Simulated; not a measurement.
# Band structure of MgHClO

A single layer of MgHClO with a hexagonal cell, 3.4 Å from its lowest to its highest nuclei, with a = 3.417 Å in the plane. The bands below were taken from a PBE calculation by the program (a plane-wave cutoff of 420 eV and 9 × 9 × 1 k-points). Zero is the top of the valence band.

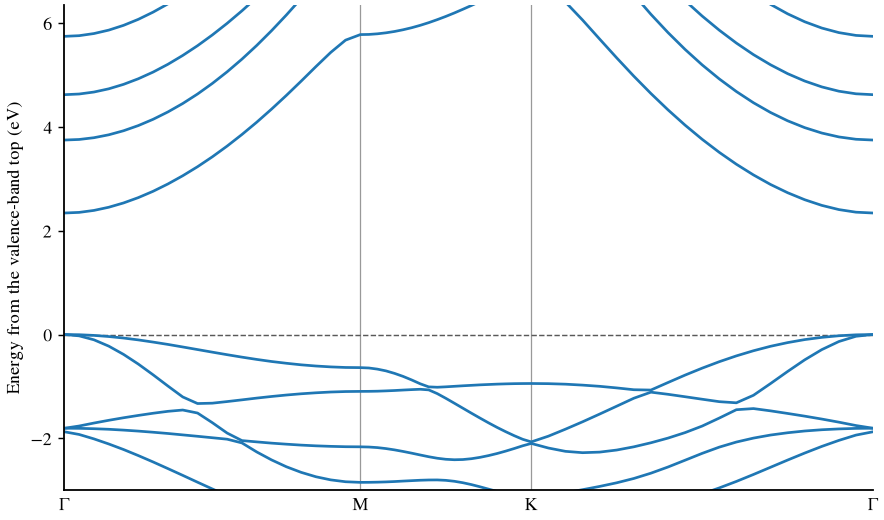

**Where on the path is the highest filled state?** At Γ.

**Where is the bottom of the conduction band?** At Γ.

**Is the gap on this path direct, and how large is it?** Direct, 2.34 eV.

PBE as a rule gives too small a gap, so the measured one is probably larger.

Run time: 7.8 s on 4 threads of Arm Neoverse V2, shared host (SCF and bands, PBE, MgHClO, 4 atoms, k-mesh 9×9×1, cutoff 420 eV).
